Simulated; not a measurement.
**Magnetic state of Fe in Fmmm, not its usual structure from several starts**

Does Fe in Fmmm, not its usual structure prefer parallel or opposed moments?

Main program and level: unnamed code; PBEsol; plane-wave spin-polarised DFT, collinear, default PAW files, self-consistent single point.

This is not the structure that Fe takes at ambient pressure and room temperature (bcc); it is a model or a phase of other conditions.

**1. Starting point**

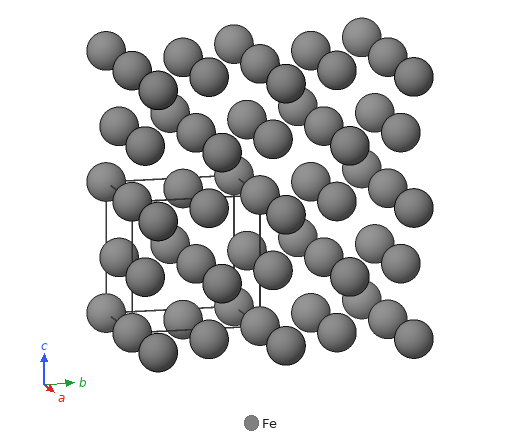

The cell as given, slightly off an axis (iron grey). 2×2×2 cells are drawn. This picture shows the conventional cell, with its axes. Some periodic images of atoms are drawn too.

As a file:

```cif
data_structure
_symmetry_space_group_name_H-M 'Fmmm'
_symmetry_Int_Tables_number 69
_cell_length_a 2.9969
_cell_length_b 3.8835
_cell_length_c 3.9302
_cell_angle_alpha 90.000
_cell_angle_beta 90.000
_cell_angle_gamma 90.000
_cell_volume 45.74
loop_
_atom_site_label
_atom_site_type_symbol
_atom_site_symmetry_multiplicity
_atom_site_Wyckoff_symbol
_atom_site_fract_x
_atom_site_fract_y
_atom_site_fract_z
_atom_site_occupancy
Fe1 Fe 4 a 0.00000 0.00000 0.00000 1
```

**2. Start 1: ferro +**

The density is converged from the given moments; the state reached depends on that start.

All moments start parallel, the simplest order.

input.yaml reads:

```yaml
crystal:
  lattice:
    - [0.0, 1.9417396906, 1.9651051623]
    - [1.4984397099, 0.0, 1.9651051623]
    - [1.4984397099, 1.9417396906, 0.0]
  atoms:
    - { symbol: Fe, position: [0.0, 0.0, 0.0], spin: 2.8 }
magnetization:
  spin_polarized: true
kpoints:
  mp_grid: { grid: [16, 16, 16] }
hamiltonian:
  xc: pbesol
scf:
  occupations: { method: fermi_dirac, width: 0.05 }
  lower_state_search: "off"
checkpoint:
  write: ground.run
  compress: false
  write_wavefunctions: false
  write_every: 100000
```

Command:

```console
dft run input.yaml --threads 2 --pin off --max-ram 5120MiB --backend cpu --events-out ev --progress --plain --runs-dir out
```

Numbers of over 12 decimals in the logs are rounded to 6 here.

The program printed:

```text
Engine: dft, aarch64-unknown-linux-gnu
Pseudopotentials: kind: paw
Pseudopotential: Fe, paw, valence charge 16, recommended cutoff 420 eV (normal), Fe.paw
Functional definition: PBEsol
  exchange = pbesol_x
  correlation = pbesol_c
Crystal: 1 atoms, lattice volume = 11.435 Å³
Basis set: ecut = 420 eV, 221 PW (Γ)
Bands: 14, of which v1, the nominal top of the filled ones, is band 8 counted from 1 (7 counted from 0)
Symmetry: 8 space group operations
Space group: Fmmm (ITA 69), of the structure as read, at distance tolerance 2.3e-5 Å
Magnetic group: BNS 69.521 (UNI 619), of the structure as read, at distance tolerance 2.3e-5 Å
k-points: 621 of 4096
Non-local potential: Fe, projectors of the file, l = 0: 3, l = 1: 2, l = 2: 3, l = 3: 1
PAW form: soft (Blöchl's): semilocal exchange-correlation on the pseudo side does not see the compensation charge
PAW frozen core: Fe, regenerated for the run's functional, and the local potential with it (the file was generated under x = pbe(κ = 0.804, μ = 0.219515), c = pbe(β = 0.066725))
PAW one-centre angular grid: Fe, 590 points (default); XC on 64 Gauss nodes
Initial density: superposition of atomic densities (chi_scale 0.1, normalization cell)
Starting moments: Σ|m| = 2.8 μB on 1 of 1 site
Initial wavefunctions: pseudopotential atomic-orbital guess
Functional: x = pbesol(κ = 0.804, μ = 0.123457), c = pbesol(β = 0.046)
SCF iter   1: F=—  HF=-4448.733547 eV  |F-HF|=—  |Δ(HF+E_count)|=         —  Δρ=7.14e-2 (↑7.14e-2 ↓3.79e-2)  dr2=5.14e-1  dr2_m=1.49e-1  M=2.299 μB ∫|m|=2.317 μB  β_m=0.30  ethr=3.10e-3  ⟨swp⟩=4.9  Hψ=83318  notcnv=0
preconditioner: auto → none  [metal: Δε(μ)=0.004 eV  Ē_g=14.777 eV  σ=0.050 eV  W_gap=0.02  n_scr=0 (ndim 8)  ℏωp=31.1 eV  f_vac=0.000  D(μ)=1.07/eV (n_scr^D=12)]
SCF iter   2: F=—  HF=-4448.725298 eV  |F-HF|=—  |Δ(HF+E_count)|=   8.25e-3  Δρ=2.40e-2 (↑1.57e-2 ↓2.40e-2)  dr2=6.55e-3  dr2_m=3.84e-2  M=2.352 μB ∫|m|=2.380 μB  β_m=0.30  ethr=3.10e-3  ⟨swp⟩=2.0  Hψ=33356  notcnv=0  defer=1220
SCF iter   3: F=—  HF=-4448.758168 eV  |F-HF|=—  |Δ(HF+E_count)|=   3.29e-2  Δρ=1.80e-2 (↑1.80e-2 ↓1.78e-2)  dr2=8.30e-3  dr2_m=2.92e-2  M=2.311 μB ∫|m|=2.353 μB  β_m=0.30  ethr=4.09e-5  ⟨swp⟩=2.2  Hψ=32131  notcnv=0  defer=1223
SCF iter   4: F=—  HF=-4448.776311 eV  |F-HF|=—  |Δ(HF+E_count)|=   1.81e-2  Δρ=1.32e-2 (↑1.19e-2 ↓1.32e-2)  dr2=2.05e-3  dr2_m=1.58e-2  M=2.299 μB ∫|m|=2.351 μB  β_m=0.30  ethr=4.09e-5  ⟨swp⟩=2.0  Hψ=29842  notcnv=0  defer=1223
SCF iter   5: F=—  HF=-4448.790333 eV  |F-HF|=—  |Δ(HF+E_count)|=   1.40e-2  Δρ=1.01e-2 (↑9.74e-3 ↓1.01e-2)  dr2=8.18e-5  dr2_m=1.03e-2  M=2.280 μB ∫|m|=2.342 μB  β_m=0.30  ethr=1.28e-5  ⟨swp⟩=1.5  Hψ=19012  notcnv=0  defer=1223
SCF iter   6: F=—  HF=-4448.798657 eV  |F-HF|=—  |Δ(HF+E_count)|=   8.32e-3  Δρ=8.02e-3 (↑7.63e-3 ↓8.02e-3)  dr2=7.51e-5  dr2_m=6.39e-3  M=2.267 μB ∫|m|=2.337 μB  β_m=0.30  ethr=5.11e-7  ⟨swp⟩=2.0  Hψ=26511  notcnv=0  defer=1223
SCF iter   7: F=—  HF=-4448.803388 eV  |F-HF|=—  |Δ(HF+E_count)|=   4.73e-3  Δρ=6.39e-3 (↑6.39e-3 ↓6.30e-3)  dr2=1.26e-5  dr2_m=4.21e-3  M=2.255 μB ∫|m|=2.331 μB  β_m=0.30  ethr=4.69e-7  ⟨swp⟩=2.0  Hψ=25675  notcnv=0  defer=1223
Mixer restart at iter 7: flushing history
spin-set hold released at iteration 7 (site moments contracting): the magnetisation degrees of freedom join the quasi-Newton model from the next iteration; the mixer history was flushed
SCF iter   8: F=—  HF=-4448.806169 eV  |F-HF|=—  |Δ(HF+E_count)|=   2.78e-3  Δρ=5.09e-3 (↑5.06e-3 ↓5.09e-3)  dr2=5.06e-6  dr2_m=2.70e-3  M=2.247 μB ∫|m|=2.327 μB  β_m=0.64  ethr=7.89e-8  ⟨swp⟩=2.0  Hψ=26715  notcnv=0  defer=1222
SCF iter   9: F=—  HF=-4448.810247 eV  |F-HF|=—  |Δ(HF+E_count)|=   4.08e-3  Δρ=1.78e-3 (↑1.78e-3 ↓6.81e-4)  dr2=1.31e-4  dr2_m=1.43e-4  M=2.213 μB ∫|m|=2.309 μB  β_m=0.82  ethr=3.17e-8  ⟨swp⟩=3.7  Hψ=41301  notcnv=0  defer=1222
SCF iter  10: F=—  HF=-4448.810397 eV  |F-HF|=—  |Δ(HF+E_count)|=   1.51e-4  Δρ=1.47e-3 (↑1.47e-3 ↓1.34e-3)  dr2=5.68e-4  dr2_m=2.24e-6  M=2.213 μB ∫|m|=2.309 μB  β_m=0.65  ethr=3.17e-8  ⟨swp⟩=3.0  Hψ=35287  notcnv=0  defer=1209
SCF iter  11: F=—  HF=-4448.810283 eV  |F-HF|=—  |Δ(HF+E_count)|=   1.14e-4  Δρ=5.14e-4 (↑2.76e-4 ↓5.14e-4)  dr2=4.45e-5  dr2_m=1.76e-6  M=2.209 μB ∫|m|=2.306 μB  β_m=0.82  ethr=3.17e-8  ⟨swp⟩=2.1  Hψ=27019  notcnv=0  defer=1208
SCF iter  12: F=—  HF=-4448.810277 eV  |F-HF|=—  |Δ(HF+E_count)|=   6.52e-6  Δρ=1.54e-4 (↑7.65e-5 ↓1.54e-4)  dr2=3.72e-6  dr2_m=2.01e-7  M=2.208 μB ∫|m|=2.304 μB  β_m=0.91  ethr=3.17e-8  ⟨swp⟩=2.6  Hψ=25308  notcnv=0  defer=1208
SCF iter  13: F=—  HF=-4448.810276 eV  |F-HF|=—  |Δ(HF+E_count)|=   4.92e-7  Δρ=2.63e-5 (↑1.96e-5 ↓2.63e-5)  dr2=1.10e-7  dr2_m=5.11e-9  M=2.207 μB ∫|m|=2.303 μB  β_m=0.78  ethr=2.32e-8  ⟨swp⟩=1.7  Hψ=19120  notcnv=0  defer=1208
SCF iter  14: F=-4448.810276 eV  HF=-4448.810276 eV  |F-HF|=3.73e-10  |Δ(HF+E_count)|=   2.23e-8  Δρ=1.77e-6 (↑1.77e-6 ↓1.30e-6)  dr2=4.43e-10  dr2_m=7.25e-11  M=2.207 μB ∫|m|=2.303 μB  ethr=6.25e-10  ⟨swp⟩=2.1  Hψ=32463  notcnv=0
SCF 1 converged in 14 iterations: F = -4448.810276 eV  dr2 = 4.43e-10
  greatest PAW one-centre occupation: 1.002 electrons in one spin orbital (limit 2), on the Fe atom at site 0 (counted from 0), in its partial waves of l = 1
SCF converged after 14 iterations
Magnetization: 2.2071 μB (9.1035 up, 6.8965 down)
Absolute magnetization: 2.3034 μB (∫|ρ↑−ρ↓|, with the PAW one-centre terms)
Spin contamination: 0.0331 ħ² per cell (⟨S²⟩ above its minimum at these occupations)
Per-site moments (μB) at R_I (Å): [(2.241135, 1.011733)]
Free energy (F): -4448.810276 eV
Harris-Foulkes:  -4448.810276 eV  (|F-HF|=3.73e-10)
Internal energy: -4448.800863 eV  (E = F + TS)
E sigma→0 (E₀):  -4448.805570 eV
Entropy (-TS):   -0.009413 eV (-9.413 meV/atom)
Fermi energy:    18.247171 eV
--- Per-component energies (eV) ---
  E_band       = -214.891870
  E_kinetic    = 350.384062
  E_local      = -2072.341167  (includes V_loc(G=0)·N_el)
  E_nonlocal   = 219.830164
  E_hartree    = 867.939596
  E_xc         = -117.037392
  E_vxc        = -151.322188  (∫ρ·V_xc dr)
  E_paw        = -1334.871301  (= ΣΔE_a)
  E_vpaw       = -297.321751  (= ΣTr[D̂ρ^β])
  E_aug_tail   = 0.000952  (compensation charges beyond the density's cutoff)
  E_ewald      = -2362.884979
  E_core_change = 0.179202  (= ΣΔE_core)
  E_smearing   = -0.009413  (= −TS)
  E_closure    = 0.000000  (closes the sum)
  Σ components = -4448.810276   (vs F -4448.810276, Δ=0.00e0)
```

Elapsed: 7.3 s, on 2 threads of Arm Neoverse V2, shared host; peak memory 0.4 GiB; 14 s of CPU time.

In the SCF lines HF is the Harris–Foulkes energy and dr2 the Hartree energy of the density residual, in eV; the loop may stop once dr2 is under the threshold and the program's other checks hold. Hψ counts applications of the Hamiltonian.

Site moment by atom:

```csv
atom,site moment (μB)
Fe1,2.24
```

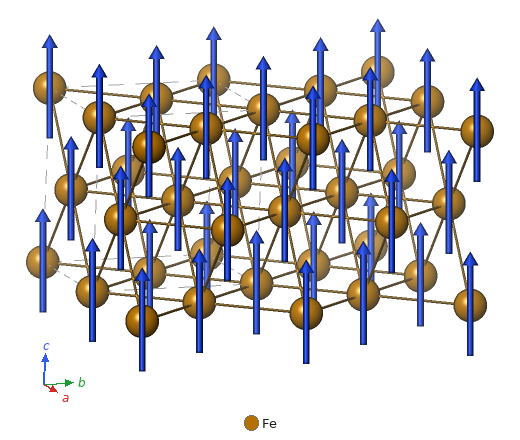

Site moment as arrows, the longest 2.24 μB. Up and down stand for the sign. Arrows give size and sign along the axis of quantisation, drawn up and down the page. 2×2×1 conventional cells are drawn. Some periodic images of atoms are drawn too.

The run ends ferromagnetic, with moments up to 2.24 μB.

**3. Start 2: antiferro q=(0,0,1/2) +−**

Wavevectors q are in fractions of the reciprocal vectors of the first cell as typed.

Opposed moments come next; the k mesh has the same density, so that energies compare.

This order needs a doubled cell of 2 atoms.

input.yaml, the sections that differ from step 2:

```yaml
crystal:
  lattice:
    - [0.0, 1.9417396906, 1.9651051623]
    - [1.4984397099, 0.0, 1.9651051623]
    - [2.9968794198, 3.8834793812, 0.0]
  atoms:
    - { symbol: Fe, position: [0.0, 0.0, 0.0], spin: 2.8 }
    - { symbol: Fe, position: [0.0, 0.0, 0.5], spin: -2.8 }
kpoints:
  mp_grid: { grid: [16, 16, 8] }
# magnetization, hamiltonian, scf, checkpoint: as in step 2
```

The program printed:

```text
[...]
Crystal: 2 atoms, lattice volume = 22.871 Å³
Basis set: ecut = 420 eV, 439 PW (Γ)
Bands: 23, of which v1, the nominal top of the filled ones, is band 16 counted from 1 (15 counted from 0)
Symmetry: 2 space group operations
[...]
k-points: 1028 of 2048
[...]
Starting moments: Σ|m| = 5.6 μB on 2 of 2 sites
Starting magnetic order: antiferromagnet; a translation exchanges its spin sublattices: spin-degenerate at every k-point
[...]
SCF iter   1: F=—  HF=-8897.226784 eV  |F-HF|=—  |Δ(HF+E_count)|=         —  Δρ=6.79e-2 (↑6.79e-2 ↓6.79e-2)  dr2=1.31e0  dr2_m=4.56e-1  M=0.000 μB ∫|m|=4.522 μB  β_m=0.30  ethr=3.10e-3  ⟨swp⟩=4.8  Hψ=89185  notcnv=0  defer=47
[...]
SCF iter  17: F=-8897.216712 eV  HF=-8897.216712 eV  |F-HF|=5.24e-9  |Δ(HF+E_count)|=   2.22e-7  Δρ=8.32e-6 (↑8.32e-6 ↓8.32e-6)  dr2=1.20e-8  dr2_m=7.14e-9  M=0.000 μB ∫|m|=3.981 μB  ethr=3.13e-10  ⟨swp⟩=1.4  Hψ=65264  notcnv=0
SCF 1 converged in 17 iterations: F = -8897.216712 eV  dr2 = 1.20e-8
[...]
SCF converged after 17 iterations
Magnetization: 0.0000 μB (16.0000 up, 16.0000 down)
Absolute magnetization: 3.9815 μB (∫|ρ↑−ρ↓|, with the PAW one-centre terms)
[...]
Per-site moments (μB) at R_I (Å): [(1.927465, 1.011733), (-1.927465, 1.011733)]
Free energy (F): -8897.216712 eV
[...]
Internal energy: -8897.187540 eV  (E = F + TS)
E sigma→0 (E₀):  -8897.202126 eV
Entropy (-TS):   -0.029172 eV (-14.586 meV/atom)
Fermi energy:    18.499570 eV
[...]
```

It took 22 s on 2 threads; peak memory 0.85 GiB; 42 s of CPU time.

Site moment by atom:

| atom | site moment (μB) |
| --- | --- |
| Fe1 | 1.93 |
| Fe2 | -1.93 |

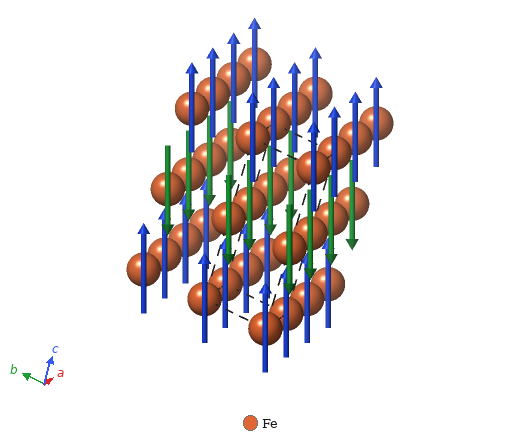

Site moment as arrows, the longest 1.93 μB. Up and down stand for the sign. Arrows give size and sign along the axis of quantisation, drawn up and down the page. The two directions have two colours. 3×2×1 cells are drawn. Some periodic images of atoms are drawn too.

The run ends antiferromagnetic, with moments up to 1.93 μB, 202 meV an atom above the first run in free energy.

**4. Order 3, typed as antiferro q=(0,1/2,1/2) +−**

A self-consistent run from these starting moments shows which magnetic state they lead to.

This order needs a doubled cell of 2 atoms.

This run holds the same structure in another cell (b 2.471 → 4.942 Å, c 4.905 → 4.076 Å, α 68.3 → 34.0°, β 56.2 → 47.3°).

input.yaml, the sections that differ from step 3:

```yaml
crystal:
  lattice:
    - [0.0, 1.9417396906, 1.9651051623]
    - [2.9968794198, 0.0, 3.9302103246]
    - [2.9968794198, 1.9417396906, 1.9651051623]
  atoms:
    - { symbol: Fe, position: [0.0, 0.0, 0.0], spin: 2.8 }
    - { symbol: Fe, position: [0.0, 0.5, 0.0], spin: -2.8 }
kpoints:
  mp_grid: { grid: [16, 8, 16] }
# magnetization, hamiltonian, scf, checkpoint: as in step 3
```

The program printed:

```text
[...]
SCF converged after 20 iterations
Magnetization: 0.0000 μB (16.0000 up, 16.0000 down)
Absolute magnetization: 3.1071 μB (∫|ρ↑−ρ↓|, with the PAW one-centre terms)
[...]
Per-site moments (μB) at R_I (Å): [(1.495767, 1.011733), (-1.495767, 1.011733)]
Free energy (F): -8896.856959 eV
[...]
Internal energy: -8896.814705 eV  (E = F + TS)
E sigma→0 (E₀):  -8896.835832 eV
Entropy (-TS):   -0.042254 eV (-21.127 meV/atom)
Fermi energy:    18.447356 eV
[...]
```

The job ended after 7.6 s (2 threads; peak memory 0.46 GiB).

Site moment by atom:

```csv
atom,site moment (μB)
Fe1,1.50
Fe2,-1.50
```

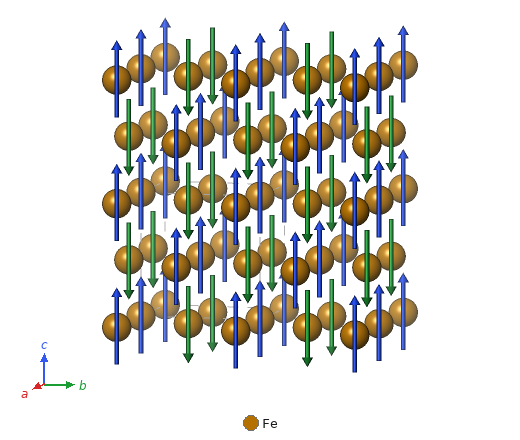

Site moment as arrows, the longest 1.50 μB. Up and down stand for the sign. Arrows give size and sign along the axis of quantisation, drawn up and down the page. The two directions have two colours. 2×2×2 conventional cells are drawn. Some periodic images of atoms are drawn too.

The run ends antiferromagnetic, with moments up to 1.50 μB, 382 meV an atom above the first run in free energy.

**5. Start 4: antiferro q=(1/2,1/2,0) +−**

The cell is doubled to 2 atoms to hold this order.

This run holds the same structure in another cell (a 2.763 → 5.525 Å, b 4.942 → 4.633 Å, c 4.076 → 2.453 Å, α 34.0 → 58.0°, β 47.3 → 56.2°, γ 55.6 → 26.1°).

input.yaml, the sections that differ from step 4:

```yaml
crystal:
  lattice:
    - [0.0, 3.8834793812, 3.9302103246]
    - [1.4984397099, 1.9417396906, 3.9302103246]
    - [1.4984397099, 1.9417396906, 0.0]
  atoms:
    - { symbol: Fe, position: [0.0, 0.0, 0.0], spin: 2.8 }
    - { symbol: Fe, position: [0.5, 0.0, 0.0], spin: -2.8 }
kpoints:
  mp_grid: { grid: [8, 16, 16] }
# magnetization, hamiltonian, scf, checkpoint: as in step 4
```

The program printed:

```text
[...]
Crystal: 2 atoms, lattice volume = 22.871 Å³
Basis set: ecut = 420 eV, 435 PW (Γ)
Bands: 23, of which v1, the nominal top of the filled ones, is band 16 counted from 1 (15 counted from 0)
[... 1 set-up line as in the run before ...]
[...]
k-points: 333 of 2048
[...]
Starting moments: Σ|m| = 5.6 μB on 2 of 2 sites
[...]
SCF converged after 18 iterations
Magnetization: 0.0000 μB (16.0000 up, 16.0000 down)
Absolute magnetization: 3.8735 μB (∫|ρ↑−ρ↓|, with the PAW one-centre terms)
[...]
Per-site moments (μB) at R_I (Å): [(1.870347, 1.011733), (-1.870347, 1.011733)]
Free energy (F): -8897.329517 eV
[...]
Internal energy: -8897.310518 eV  (E = F + TS)
E sigma→0 (E₀):  -8897.320017 eV
Entropy (-TS):   -0.018999 eV (-9.500 meV/atom)
Fermi energy:    18.471451 eV
[...]
```

It took 7.5 s on 2 threads; peak memory 0.46 GiB.

The run ends antiferromagnetic, with moments up to 1.87 μB, 146 meV an atom above the first run in free energy.

**6. Run 5 (antiferro q=(1/2,0,1/2) +−)**

The cell is doubled to 2 atoms to hold this order.

This run holds the same structure in another cell (b 4.633 → 2.471 Å, c 2.453 → 4.603 Å, α 58.0 → 57.5°, β 56.2 → 26.3°, γ 26.1 → 55.6°).

input.yaml, as its differences from that of step 5:

```diff
@@ -3,4 +3,4 @@
     - [0.0, 3.8834793812, 3.9302103246]
-    - [1.4984397099, 1.9417396906, 3.9302103246]
-    - [1.4984397099, 1.9417396906, 0.0]
+    - [1.4984397099, 0.0, 1.9651051623]
+    - [1.4984397099, 3.8834793812, 1.9651051623]
   atoms:
```

The program printed:

```text
[...]
Crystal: 2 atoms, lattice volume = 22.871 Å³
Basis set: ecut = 420 eV, 443 PW (Γ)
Bands: 23, of which v1, the nominal top of the filled ones, is band 16 counted from 1 (15 counted from 0)
[... 1 set-up line as in the run before ...]
[...]
k-points: 333 of 2048
[...]
Starting moments: Σ|m| = 5.6 μB on 2 of 2 sites
[...]
SCF converged after 18 iterations
Magnetization: 0.0000 μB (16.0000 up, 16.0000 down)
Absolute magnetization: 3.8221 μB (∫|ρ↑−ρ↓|, with the PAW one-centre terms)
[...]
Per-site moments (μB) at R_I (Å): [(1.845749, 1.011733), (-1.845749, 1.011733)]
Free energy (F): -8897.307724 eV
[...]
Internal energy: -8897.287318 eV  (E = F + TS)
E sigma→0 (E₀):  -8897.297521 eV
Entropy (-TS):   -0.020406 eV (-10.203 meV/atom)
Fermi energy:    18.478636 eV
[...]
```

Run time: 8.5 s. Hardware: 2 threads; peak memory 0.46 GiB.

The run ends antiferromagnetic, with moments up to 1.85 μB, 156 meV an atom above the first run in free energy.

**7. Energies of the orders**

Lowest of the starts tried; no proof of the ground state. Ranking, by row:

| typed order | final state | order kept | energy over the lowest (meV an atom) | energy (meV a magnetic atom) | largest moment (μB) | net moment (μB a cell) | atoms |
| --- | --- | --- | --- | --- | --- | --- | --- |
| ferro + | ferromagnetic | yes | 0 | 0 | 2.241 | 2.207 | 1 |
| antiferro q=(1/2,1/2,0) +- | antiferromagnetic | yes | 145.5 | 145.5 | 1.87 | 0 | 2 |
| antiferro q=(1/2,0,1/2) +- | antiferromagnetic | yes | 156.4 | 156.4 | 1.846 | 0 | 2 |
| antiferro q=(0,0,1/2) +- | antiferromagnetic | yes | 201.9 | 201.9 | 1.927 | 0 | 2 |
| antiferro q=(0,1/2,1/2) +- | antiferromagnetic | yes | 381.8 | 381.8 | 1.496 | 0 | 2 |

**8. Against a Heisenberg model**

Couplings from a run on the lowest state (constrained moments), the nearest shells, then any above a tenth of the largest J:

```csv
pair,distance (Å),mean J (meV),range within the shell (meV)
Fe–Fe,2.45,13.6,0
Fe–Fe,2.47,12.5,0
Fe–Fe,2.76,9.89,0
Fe–Fe,3.00,12.2,0
Fe–Fe,3.88,-0.0713,0
Fe–Fe,3.93,-0.0107,0
Fe–Fe,4.08,-0.480,0
Fe–Fe,4.60,-3.28,0
Fe–Fe,4.63,-3.22,0
Fe–Fe,5.53,1.58,0
Fe–Fe,7.36,2.47,0
Fe–Fe,7.41,2.04,0
```

With E = −Σ J e·e over ordered pairs, summed pair by pair out to 10.29 Å, the orders cost (meV a magnetic atom):

```csv
typed order,self-consistent,from the couplings
ferro +,0.0,0.0
"antiferro q=(1/2,1/2,0) +-",145.5,137.7
"antiferro q=(1/2,0,1/2) +-",156.4,150.2
"antiferro q=(0,0,1/2) +-",201.9,167.0
"antiferro q=(0,1/2,1/2) +-",381.8,168.6
```

**9. What came out**

* lowest state found: ferromagnetic (typed ferro +)
* largest site moment in that state: 2.24 μB
* net moment a cell in that state: 2.21 μB
* next state: antiferromagnetic, 146 meV a magnetic atom higher

**Reading.** Of the runs that finished, the ferromagnetic state from the start «ferro +» lies lowest, with moments up to 2.24 μB, 146 meV a magnetic atom below the next, an antiferromagnetic state. The couplings rank the orders as the self-consistent runs do; the largest miss is 213 meV, on an order at 382 meV.

Caveats: Only free energies at a smearing of 0.05 eV are compared; with states at the Fermi level the differences shift at zero width. Only 5 distinct end states were reached, which is no proof of the ground state: further patterns and wavevectors are not in the ranking. The cell is a computed entry of a database, at its computed volume; whether it is the phase that this substance takes at low temperature was not checked, so the results belong to this structure alone. The program's own search for lower states was off in the run that this rests on.

[Logs and program files are shortened in this print: banners, set-up blocks, solver, clock and traceback lines can be left out without a mark of their own.]

[Logs are printed without paths, hosts, clocks, repeated set-up lines and the standing remarks that a program may print on its own settings, such as how far it seeks lower states.]

[Hosts, paths, dates, database ids (printed as entryN), source tags and the programs' standing remarks are cut or masked in the printed files.]

[Where a cell is said to come from a database of computed structures, the database is the Materials Project.]
